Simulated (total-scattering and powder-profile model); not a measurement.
# Pair distribution function of In₅AgSe₈

In₅AgSe₈ (space group P4̄2m, No. 111); a = 5.793 Å and c = 11.622 Å. Total scattering of X-rays by this structure would give the G(r) below, computed and cut at Q = 22 Å⁻¹.

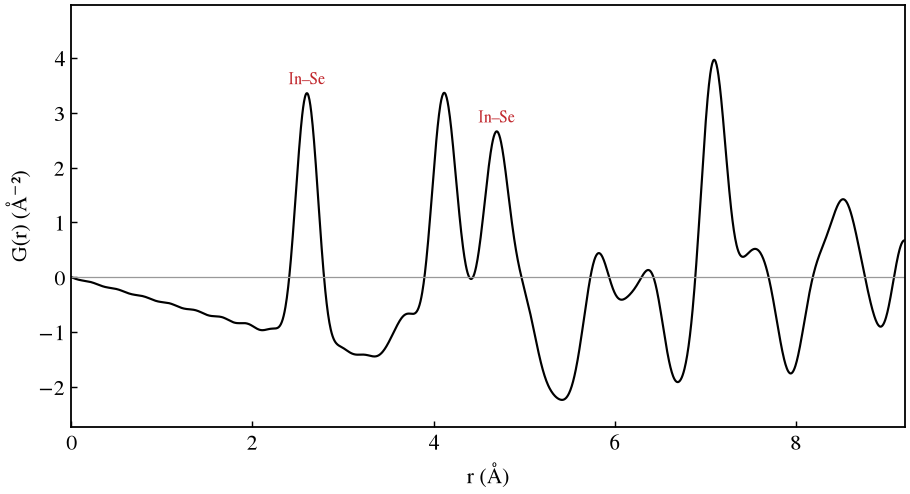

The first peak, at 2.60 Å, comes from In–Se pairs: in the structure In has on average four Se neighbours at 2.60 Å. Ag–Se pairs at 2.64 Å lie under the same peak or beside it. Next come Se–Se pairs at 3.63 to 3.74 Å. With X-rays a pair counts by the product of its electrons: In–In weighs 2.1 times as much as Se–Se. Below the first distance there are no pairs, so G(r) falls along −4πρ₀r, here with ρ₀ = 0.036 atoms/Å³; the ripples on that line and between the peaks come from the cut at Q = 22 Å⁻¹.
